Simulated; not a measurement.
# Magnetic order of RbFeO₂ against temperature

RbFeO₂ in the cubic space group Fd3̄m; a = 8.593 Å. Exchange couplings were computed with LDA+U (a plane-wave cutoff of 420 eV and 6 × 6 × 6 k-points), with U = 4.5 eV on Fe d, in the antiferromagnetic state. A classical Heisenberg model with these couplings (pairs out to 3.7 Å, 432 spins in a periodic cell) was then sampled by Monte Carlo. The order parameter is 1 when all spins follow the pattern of the state that the couplings come from.

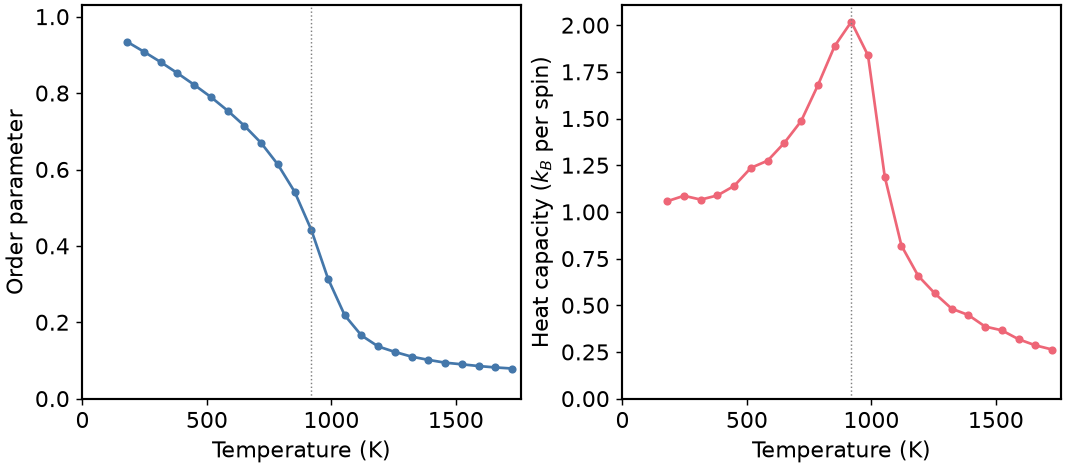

The heat capacity is highest at 919 K, and the order parameter falls through one half at 880 K. Mean-field theory with the same couplings gives 1500 K, 63 % more: it leaves out fluctuations, and the small cell moves the peak down by a few per cent too. Whether the real crystal orders in this way isn't compared here. The cell is a computed one from the Materials Project, not a measured one.

Run time: 2.6 min on 4 threads of Arm Neoverse V1, shared host (SCF, exchange couplings and bands, from a saved state, LDA+U, spin-polarised, RbFeO2, 8 atoms, k-mesh 6×6×6, cutoff 420 eV). The earlier runs whose files it reads are not counted.
